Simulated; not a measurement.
# Charge state −1 of Se_H-Au_Be in BeH2 (Ibam)

How does the lattice of BeH2 (Ibam) respond to Se_H-Au_Be at charge −1, and which states lie at the filling edge? The model is a cell of 72 host atoms with 1 H and 1 Be taken out and 1 Se and 1 Au put in.

Method: plane-wave PAW DFT, PBEsol; relaxation and single points of a defect supercell at fixed charge in a uniform background.

### Step 1. Set-up

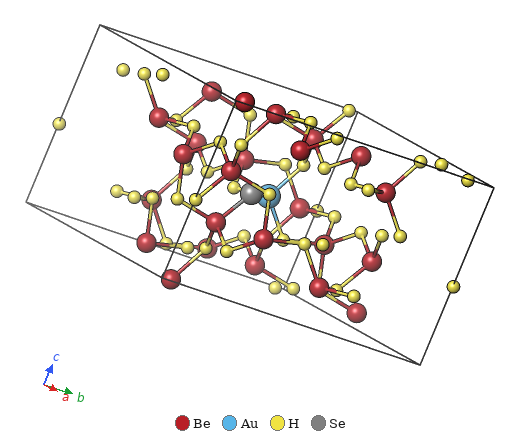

Start, viewed from a free direction; beryllium red, gold blue, hydrogen yellow, selenium grey. Bonds to atoms that aren't drawn are left out. Some periodic images of atoms are drawn too.

The cell holds 72 atoms: 23 Be, 1 Au, 47 H and 1 Se. Its edges and angles: a = 11.555 Å, b = 8.530 Å, c = 9.625 Å, α = 78.8°, β = 46.4°, γ = 54.8°. It derives from BeH2 (space group Ibam). Nearest the centre at fractional (0.466, 0.534, 0.278): Au14 at 0.72 Å, Se55 at 0.72 Å, H70 at 1.79 Å, H66 at 1.79 Å, H41 at 1.80 Å, Be23 at 1.88 Å, H43 at 2.34 Å, Be21 at 2.40 Å. The cell carries charge −1.

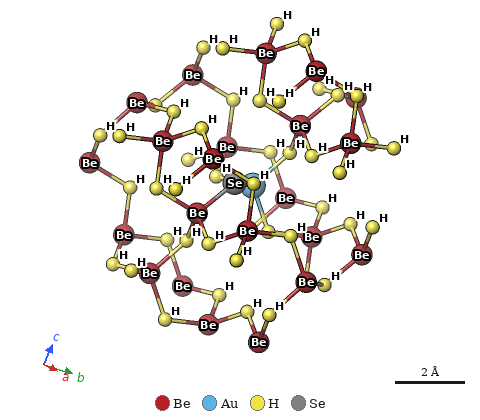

The atoms within 5 Å of the centre.

The host's dielectric constants go in as inputs: (3.63, 3.74, 3.59) for the electrons alone, (4.37, 5.16, 5.26) with the ions, from a response run on this crystal (DFPT, PBEsol) at that run's own cell.

The cell's shortest repeat is 8.0 Å.

The run is spin-polarised, with the moment locked to 1 μB.

### Step 2. Geometry, PBEsol

Random displacements of about 0.05 Å break the site symmetry at the start, so that the relaxation can reach a distorted minimum if there is one. Forces are taken at one point at (¼, ¼, ¼). The cell holds 1 electron more than the neutral one, with a uniform background that keeps it neutral on the whole. The electron count is odd, so at least one spin is unpaired; this run locks the moment at 1 μB.

File qm1_M1.relax/input.yaml:

```yaml
crystal:
  lattice:
    - [0.0, 8.75735955, 7.53777216]
    - [3.99332615, 0.0, 7.53777216]
    - [3.99332615, 8.75735955, 0.0]
  atoms:
    - { symbol: Be, position: [0.125, 0.625, 0.375] }
    - { symbol: Be, position: [0.375, 0.875, 0.625] }
    - { symbol: Be, position: [0.625, 0.125, 0.875] }
    - { symbol: Be, position: [0.875, 0.375, 0.125] }
    - { symbol: Be, position: [0.125, 0.625, 0.875] }
    - { symbol: Be, position: [0.375, 0.875, 0.125] }
    - { symbol: Be, position: [0.625, 0.125, 0.375] }
    - { symbol: Be, position: [0.875, 0.375, 0.625] }
    - { symbol: Be, position: [0.02468412, 0.47531588, 0.64340939] }
    - { symbol: Be, position: [0.27468412, 0.72531588, 0.89340939] }
    - { symbol: Be, position: [0.52468412, 0.97531588, 0.14340939] }
    - { symbol: Be, position: [0.77468412, 0.22531588, 0.39340939] }
    - { symbol: Be, position: [0.14340939, 0.35659061, 0.02468412] }
    - { symbol: Be, position: [0.39340939, 0.60659061, 0.27468412] }
    - { symbol: Be, position: [0.64340939, 0.85659061, 0.52468412] }
    - { symbol: Be, position: [0.89340939, 0.10659061, 0.77468412] }
    - { symbol: Be, position: [0.10659061, 0.89340939, 0.22531588] }
    - { symbol: Be, position: [0.35659061, 0.14340939, 0.47531588] }
    - { symbol: Be, position: [0.60659061, 0.39340939, 0.72531588] }
    - { symbol: Be, position: [0.85659061, 0.64340939, 0.97531588] }
    - { symbol: Be, position: [0.22531588, 0.77468412, 0.60659061] }
    - { symbol: Be, position: [0.47531588, 0.02468412, 0.85659061] }
    - { symbol: Be, position: [0.72531588, 0.27468412, 0.10659061] }
    - { symbol: Be, position: [0.97531588, 0.52468412, 0.35659061] }
    - { symbol: H, position: [0.16190418, 0.99209117, 0.24854513] }
    - { symbol: H, position: [0.41190418, 0.24209117, 0.49854513] }
    - { symbol: H, position: [0.66190418, 0.49209117, 0.74854513] }
    - { symbol: H, position: [0.91190418, 0.74209117, 0.99854513] }
    - { symbol: H, position: [0.00790883, 0.83809582, 0.40254049] }
    - { symbol: H, position: [0.25790883, 0.08809582, 0.65254049] }
    - { symbol: H, position: [0.50790883, 0.33809582, 0.90254049] }
    - { symbol: H, position: [0.75790883, 0.58809582, 0.15254049] }
    - { symbol: H, position: [0.24854513, 0.59745951, 0.66190418] }
    - { symbol: H, position: [0.49854513, 0.84745951, 0.91190418] }
    - { symbol: H, position: [0.74854513, 0.09745951, 0.16190418] }
    - { symbol: H, position: [0.99854513, 0.34745951, 0.41190418] }
    - { symbol: H, position: [0.09745951, 0.74854513, 0.99209117] }
    - { symbol: H, position: [0.34745951, 0.99854513, 0.24209117] }
    - { symbol: H, position: [0.59745951, 0.24854513, 0.49209117] }
    - { symbol: H, position: [0.84745951, 0.49854513, 0.74209117] }
    - { symbol: H, position: [0.21958051, 0.78041949, 0.46069034] }
    - { symbol: H, position: [0.46958051, 0.03041949, 0.71069034] }
    - { symbol: H, position: [0.71958051, 0.28041949, 0.96069034] }
    - { symbol: H, position: [0.96958051, 0.53041949, 0.21069034] }
    - { symbol: H, position: [0.21069034, 0.28930966, 0.46958051] }
    - { symbol: H, position: [0.46069034, 0.53930966, 0.71958051] }
    - { symbol: H, position: [0.71069034, 0.78930966, 0.96958051] }
    - { symbol: H, position: [0.96069034, 0.03930966, 0.21958051] }
    - { symbol: H, position: [0.03041949, 0.46958051, 0.78930966] }
    - { symbol: H, position: [0.28041949, 0.71958051, 0.03930966] }
    - { symbol: H, position: [0.53041949, 0.96958051, 0.28930966] }
    - { symbol: H, position: [0.78041949, 0.21958051, 0.53930966] }
    - { symbol: H, position: [0.03930966, 0.96069034, 0.78041949] }
    - { symbol: H, position: [0.28930966, 0.21069034, 0.03041949] }
    - { symbol: H, position: [0.53930966, 0.46069034, 0.28041949] }
    - { symbol: H, position: [0.78930966, 0.71069034, 0.53041949] }
    - { symbol: H, position: [0.15254049, 0.50145487, 0.25790883] }
    - { symbol: H, position: [0.40254049, 0.75145487, 0.50790883] }
    - { symbol: H, position: [0.65254049, 0.00145487, 0.75790883] }
    - { symbol: H, position: [0.90254049, 0.25145487, 0.00790883] }
    - { symbol: H, position: [0.00145487, 0.65254049, 0.58809582] }
    - { symbol: H, position: [0.25145487, 0.90254049, 0.83809582] }
    - { symbol: H, position: [0.50145487, 0.15254049, 0.08809582] }
    - { symbol: H, position: [0.75145487, 0.40254049, 0.33809582] }
    - { symbol: H, position: [0.24209117, 0.41190418, 0.84745951] }
    - { symbol: H, position: [0.49209117, 0.66190418, 0.09745951] }
    - { symbol: H, position: [0.74209117, 0.91190418, 0.34745951] }
    - { symbol: H, position: [0.99209117, 0.16190418, 0.59745951] }
    - { symbol: H, position: [0.08809582, 0.25790883, 0.00145487] }
    - { symbol: H, position: [0.33809582, 0.50790883, 0.25145487] }
    - { symbol: H, position: [0.58809582, 0.75790883, 0.50145487] }
    - { symbol: H, position: [0.83809582, 0.00790883, 0.75145487] }
  supercell: [1, 1, 1]
  defects:
    - { substitution: { at: 54, symbol: Se } }
    - { substitution: { at: 13, symbol: Au } }
total_charge: -1
basis:
  ecutwfc: 420
  xc_grid: 2
hamiltonian:
  xc: pbesol
kpoints:
  mp_grid: { grid: [1, 1, 1], shift: [0.25, 0.25, 0.25] }
magnetization:
  spin_polarized: true
  initial_magnetization: 1
  spin_locking: { lock_magnetization: hard }
scf:
  occupations: { method: fixed }
  max_iter: 60
output:
  forces: true
  charged_corrections:
    epsilon: [3.63, 3.74, 3.59]
    static_epsilon: [4.37, 5.16, 5.26]
    defect_position: [0.46636, 0.53364, 0.277552]
relax:
  f_tol: 0.02
  max_steps: 80
  random_displacement: { amplitude: 0.05, seed: 835 }
checkpoint:
  write: "../qm1_M1.relax.run"
  compress: false
  write_wavefunctions: true
  write_every: 100000
```

The run is started by

```console
$ dft run input.yaml --threads 4 --pin off --max-ram 7536MiB --backend cpu --events-out ev --progress --plain --runs-dir out
```

Numbers of over 12 decimals in the logs are rounded to 6 here.

Output:

```text
[... repeated set-up lines and file paths are left out, and long positions are rounded to six places ...]
Engine: dft, aarch64-unknown-linux-gnu
Pseudopotentials: kind: paw
Pseudopotential: Be, paw, valence charge 2, recommended cutoff 420 eV (normal), Be.paw
Pseudopotential: Au, paw, valence charge 19, recommended cutoff 420 eV (normal), Au.paw
Pseudopotential: H, paw, valence charge 1, recommended cutoff 420 eV (normal), H.paw
Pseudopotential: Se, paw, valence charge 16, recommended cutoff 420 eV (normal), Se.paw
Functional definition: PBEsol
  exchange = pbesol_x
  correlation = pbesol_c
Crystal: 72 atoms, lattice volume = 527.207 Å³
Basis set: ecut = 420 eV, 10305 PW (Γ), exchange–correlation on 160×120×144 points (8 copies of the dense FFT grid, shifted against one another)
Bands: 137, of which v1, the nominal top of the filled ones, is band 65 counted from 1 (64 counted from 0)
Symmetry: 1 space group operations
k-points: 1
Non-local potential: Be, projectors of the file, l = 0: 2, l = 1: 2, l = 2: 1
Non-local potential: Au, projectors of the file, l = 0: 3, l = 1: 2, l = 2: 2, l = 3: 1
Non-local potential: H, projectors of the file, l = 0: 2, l = 1: 1
Non-local potential: Se, projectors of the file, l = 0: 2, l = 1: 2, l = 2: 3, l = 3: 1
PAW form: soft (Blöchl's): semilocal exchange-correlation on the pseudo side does not see the compensation charge
PAW frozen core: Be, regenerated for the run's functional, and the local potential with it (the file was generated under x = pbe(κ = 0.804, μ = 0.219515), c = pbe(β = 0.066725))
PAW frozen core: Au, regenerated for the run's functional, and the local potential with it (the file was generated under x = pbe(κ = 0.804, μ = 0.219515), c = pbe(β = 0.066725))
PAW frozen core: Se, regenerated for the run's functional, and the local potential with it (the file was generated under x = pbe(κ = 0.804, μ = 0.219515), c = pbe(β = 0.066725))
PAW one-centre angular grid: Be, 110 points (default); XC on 64 Gauss nodes
PAW one-centre angular grid: Au, 590 points (default); XC on 64 Gauss nodes
PAW one-centre angular grid: H, 110 points (default); XC on 64 Gauss nodes
PAW one-centre angular grid: Se, 590 points (default); XC on 64 Gauss nodes
Initial density: superposition of atomic densities (chi_scale 0.1, normalization cell, long waves kept (reshape's long-wave potential 0.68 eV rms))
Starting moments: Σ|m| = 1 μB on 72 of 72 sites
Initial wavefunctions: pseudopotential atomic-orbital guess
Functional: x = pbesol(κ = 0.804, μ = 0.123457), c = pbesol(β = 0.046)
SCF iter   1: F=—  HF=-21274.729025 eV  |F-HF|=—  |Δ(HF+E_count)|=         —  Δρ=9.51e-2 (↑9.49e-2 ↓9.51e-2)  dr2=6.56e2  dr2_m=8.19e-3  M=1.000 μB ∫|m|=1.003 μB  β_m=0.30  ethr=3.10e-3  ⟨swp⟩=6.0  Hψ=1004  notcnv=0  defer=134
preconditioner: auto → Resta (q_TF=auto, 2.158 Å⁻¹)  ε∞=2.9  [insulator: Δε(μ)=0.037 eV  Ē_g=12.274 eV  n_scr=84 (ndim 8)  ℏωp=17.0 eV  f_vac=0.000  ε∞_Penn≈2.9]
spin=Collinear: Resta preconditioning applied to the charge; magnetization (m = ρ↑ − ρ↓) channel mixes plain (no charge-response kernel on spin).
SCF iter   2: F=—  HF=-21205.518484 eV  |F-HF|=—  |Δ(HF+E_count)|=    6.92e1  Δρ=3.73e-2 (↑3.73e-2 ↓3.70e-2)  dr2=2.89e1  dr2_m=8.93e-2  M=1.000 μB ∫|m|=1.021 μB  β_m=0.29  ethr=3.10e-3  ⟨swp⟩=5.5  Hψ=989  notcnv=0  defer=136
SCF iter   3: F=—  HF=-21200.358668 eV  |F-HF|=—  |Δ(HF+E_count)|=    5.16e0  Δρ=2.52e-2 (↑2.52e-2 ↓2.52e-2)  dr2=1.30e1  dr2_m=4.72e-2  M=1.000 μB ∫|m|=1.024 μB  β_m=0.65  ethr=3.10e-3  ⟨swp⟩=2.5  Hψ=437  notcnv=0  defer=132
SCF iter   4: F=—  HF=-21196.649783 eV  |F-HF|=—  |Δ(HF+E_count)|=    3.71e0  Δρ=3.71e-3 (↑3.68e-3 ↓3.71e-3)  dr2=7.95e-1  dr2_m=6.80e-4  M=1.000 μB ∫|m|=1.073 μB  β_m=0.71  ethr=3.10e-3  ⟨swp⟩=3.5  Hψ=443  notcnv=0  defer=140
SCF iter   5: F=—  HF=-21196.539549 eV  |F-HF|=—  |Δ(HF+E_count)|=   1.10e-1  Δρ=1.77e-3 (↑1.77e-3 ↓1.73e-3)  dr2=1.91e-1  dr2_m=8.88e-5  M=1.000 μB ∫|m|=1.087 μB  β_m=0.77  ethr=6.16e-4  ⟨swp⟩=2.5  Hψ=299  notcnv=0  defer=141
SCF iter   6: F=—  HF=-21196.509966 eV  |F-HF|=—  |Δ(HF+E_count)|=   2.96e-2  Δρ=5.59e-4 (↑5.59e-4 ↓5.19e-4)  dr2=2.35e-2  dr2_m=4.34e-5  M=1.000 μB ∫|m|=1.091 μB  β_m=0.80  ethr=1.48e-4  ⟨swp⟩=3.0  Hψ=259  notcnv=0  defer=141
SCF iter   7: F=—  HF=-21196.505925 eV  |F-HF|=—  |Δ(HF+E_count)|=   4.04e-3  Δρ=2.47e-4 (↑2.47e-4 ↓2.24e-4)  dr2=3.93e-3  dr2_m=8.26e-6  M=1.000 μB ∫|m|=1.091 μB  β_m=0.78  ethr=1.82e-5  ⟨swp⟩=3.0  Hψ=271  notcnv=0  defer=141
SCF iter   8: F=—  HF=-21196.505077 eV  |F-HF|=—  |Δ(HF+E_count)|=   8.48e-4  Δρ=8.71e-5 (↑8.71e-5 ↓8.15e-5)  dr2=5.87e-4  dr2_m=1.17e-6  M=1.000 μB ∫|m|=1.091 μB  β_m=0.79  ethr=3.05e-6  ⟨swp⟩=2.0  Hψ=412  notcnv=0  defer=141
SCF iter   9: F=—  HF=-21196.504954 eV  |F-HF|=—  |Δ(HF+E_count)|=   1.23e-4  Δρ=2.56e-5 (↑2.56e-5 ↓2.44e-5)  dr2=4.81e-5  dr2_m=1.07e-7  M=1.000 μB ∫|m|=1.090 μB  β_m=0.88  ethr=4.55e-7  ⟨swp⟩=2.5  Hψ=253  notcnv=0  defer=141
SCF iter  10: F=-21196.504942 eV  HF=-21196.504942 eV  |F-HF|=1.68e-7  |Δ(HF+E_count)|=   1.17e-5  Δρ=4.52e-6 (↑3.82e-6 ↓4.52e-6)  dr2=5.37e-7  dr2_m=1.06e-8  M=1.000 μB ∫|m|=1.090 μB  ethr=7.75e-9  ⟨swp⟩=5.0  Hψ=656  notcnv=0
SCF 1 converged in 10 iterations: F = -21196.504942 eV  dr2 = 5.37e-7
[...]
relax step  16: F+E_penalty+E_count = -21240.65742398 eV  Δ(F+E_penalty+E_count) = -2.358e-2 eV  max|allowed force component| = 1.776e-1 eV/Å  Δτ_max = 0.1762 Å  (7 SCF iters, dr2 threshold 8.86e-6 eV, accepted)
relax step  17: F+E_penalty+E_count = -21240.66669343 eV  Δ(F+E_penalty+E_count) = -9.269e-3 eV  max|allowed force component| = 1.335e-1 eV/Å  Δτ_max = 0.0958 Å  (6 SCF iters, dr2 threshold 7.86e-6 eV, accepted)
relax step  18: F+E_penalty+E_count = -21240.66361627 eV  Δ(F+E_penalty+E_count) = +3.077e-3 eV  max|allowed force component| = 1.800e-1 eV/Å  Δτ_max = 0.0426 Å  (6 SCF iters, dr2 threshold 1.01e-5 eV, rejected (line search))
relax step  19: F+E_penalty+E_count = -21240.67066899 eV  Δ(F+E_penalty+E_count) = -3.976e-3 eV  max|allowed force component| = 3.977e-2 eV/Å  Δτ_max = 0.0203 Å  (8 SCF iters, accepted)
[...]
relax step  20: F+E_penalty+E_count = -21240.67213950 eV  Δ(F+E_penalty+E_count) = -1.471e-3 eV  max|allowed force component| = 1.397e-2 eV/Å  Δτ_max = 0.0283 Å  (7 SCF iters, accepted)
NSCF: frozen V_eff on 1 k-points
the band table was solved once a step of the walk had ended and its energy, with any forces and stress, was formed, with the checks that follow a solve (1631 applications of the Hamiltonian). They found nothing against the state; [...]
SCF converged after 7 iterations
Stability checked in part: among states of this total moment the steps that led to this state did not find it unstable. No probe was made; neither looks for a lower state of another moment (fixed_total_moment; see scf.lower_state_search)
Magnetization: 1.0000 μB (65.0000 up, 64.0000 down)
Absolute magnetization: 1.0779 μB (∫|ρ↑−ρ↓|, with the PAW one-centre terms)
Spin contamination: 0.0014 ħ² per cell (⟨S²⟩ above its minimum at these occupations)
Per-site moments (μB) at R_I (Å): [(0.000482609, 0.585382), (0.000179667, 0.581862), (0.000463082, 0.582806), [... 69 left out ...]
Free energy (F): -21240.672139 eV
Harris-Foulkes:  -21240.672139 eV  (|F-HF|=5.70e-9)
Internal energy: -21240.672139 eV  (E = F + TS)
E sigma→0 (E₀):  -21240.672139 eV
Fermi energy:    2.866545 (↑ 2.866545, ↓ 2.111261) eV
--- Per-component energies (eV) ---
  E_band       = -1238.960650
  E_kinetic    = 1848.347375
  E_local      = -9287.413961  (includes V_loc(G=0)·N_el)
  E_nonlocal   = -338.044336
  E_hartree    = 4070.018411
  E_xc         = -1199.669117
  E_vxc        = -1396.333737  (∫ρ·V_xc dr)
  E_paw        = -12772.679203  (= ΣΔE_a)
  E_vpaw       = -205.493367  (= ΣTr[D̂ρ^β])
  E_aug_tail   = -0.059038  (compensation charges beyond the density's cutoff)
  E_ewald      = -3562.709421
  E_core_change = 1.537150  (= ΣΔE_core)
  E_smearing   = -0.000000  (= −TS)
  E_closure    = 0.000000  (closes the sum)
  E_deformation_potential = -10.215112  (in the stress; not in F)
  Σ components = -21240.672139   (vs F -21240.672139, Δ=0.00e0)
--- Forces (eV/Å), atoms counted from 1 ---
  atom   1  Be     0.00070806    -0.00012420    -0.00442901
  atom   2  Be    -0.00287807    -0.00117333     0.00042411
  [... 11 atoms left out ...]
  atom  14  Au    -0.00527992    -0.00636587    -0.01397507
  [... 6 atoms left out ...]
  atom  21  Be    -0.00254223    -0.00835504     0.00577551
  [... 1 atom left out ...]
  atom  23  Be     0.00760442     0.00015877     0.00070519
  [... 9 atoms left out ...]
  atom  33  H     -0.00078426     0.00434479     0.00166447
  [... 7 atoms left out ...]
  atom  41  H     -0.00697201    -0.00045005     0.00836684
  [... 1 atom left out ...]
  atom  43  H      0.00088825     0.00106634     0.00006112
  [... 11 atoms left out ...]
  atom  55  Se     0.00731037    -0.00930232     0.00934099
  [... 2 atoms left out ...]
  atom  58  H     -0.00531631    -0.00333721    -0.00498548
  [... 7 atoms left out ...]
  atom  66  H      0.00577675    -0.00325743     0.00336387
  [... 3 atoms left out ...]
  atom  70  H      0.00770670     0.00223236     0.00152868
  [... 2 atoms left out ...]
  max |Σ_I F_I| component: 3.32e-5 eV/Å
--- Charged-cell corrections in eV (Makov–Payne, q = -1.000 e, ε = [4.370, 5.160, 5.260]) ---
  F (periodic)     = -21240.672139  (uncorrected; the corrections below are reported, never added to it)
  E_corr1          = +0.519439  (monopole, q²α_M/2ε̄L, of the cell on which ε is isotropic)
  F Makov-Payne    = -21240.152700  (F + E_corr1; no measured alignment; for a localised charge, not one spread in a band: unchecked)
  no potential alignment in this run, which stands beside a crystal: run the host's input off dft write-host-input, and read the two finished runs by dft place-levels (neither reads a slab, a wire or a sheet, whose cell leaves a vacuum)
--- Band table (eV) ---
  k-point 0 ↑: bands = ["-103.3795", "-54.9850", "-54.7651", "-54.5817", [... 129 left out ...] "13.6279", "13.6998", "13.7982", "13.8438"]
  k-point 0 ↓: bands = ["-103.3265", "-54.9054", "-54.6889", "-54.5538", [... 129 left out ...] "13.6546", "13.7349", "13.8265", "13.8738"]
--- Relaxed structure (20 steps of the walk, 18 accepted, 0 SCFs on fresh bases) ---
  F+E_penalty+E_count = -21240.67213950 eV   max|allowed force component| = 1.397e-2 eV/Å
  atoms:
    - { symbol: Be, position: [0.109070, 0.624024, 0.366372] }
    - { symbol: Be, position: [0.351967, 0.901625, 0.640266] }
    [... 11 atoms left out ...]
    - { symbol: Au, position: [0.317831, 0.675796, 0.323559] }
    [... 6 atoms left out ...]
    - { symbol: Be, position: [0.189878, 0.806351, 0.639256] }
    [... 1 atom left out ...]
    - { symbol: Be, position: [0.784058, 0.219265, 0.077244] }
    [... 9 atoms left out ...]
    - { symbol: H, position: [0.244437, 0.635140, 0.703977] }
    [... 7 atoms left out ...]
    - { symbol: H, position: [0.125340, 0.742774, 0.575066] }
    [... 1 atom left out ...]
    - { symbol: H, position: [0.706233, 0.284342, 0.987588] }
    [... 11 atoms left out ...]
    - { symbol: Se, position: [0.572127, 0.462416, 0.352735] }
    [... 2 atoms left out ...]
    - { symbol: H, position: [0.316738, 0.863645, 0.541098] }
    [... 7 atoms left out ...]
    - { symbol: H, position: [0.500742, 0.662371, 0.085811] }
    [... 3 atoms left out ...]
    - { symbol: H, position: [0.326580, 0.487189, 0.242771] }
    [... 2 atoms left out ...]
```

Wall time 2 min (4 threads of Arm Neoverse V2, shared host); peak memory 1.2 GiB.

(Continued in part 2 of 2.)

[Logs are printed without paths, hosts, clocks, repeated set-up lines and the standing remarks that a program may print on its own settings, such as how far it seeks lower states.]

[Hosts, paths, dates, database ids (printed as entryN), source tags and the programs' standing remarks are cut or masked in the printed files.]

[A defect's name tells the site on which it was built; relaxed atoms can leave that site.]

[For some hosts the program warned that the k-mesh of the response run may be too coarse for force constants and the static dielectric constant; such warnings are not shown here.]
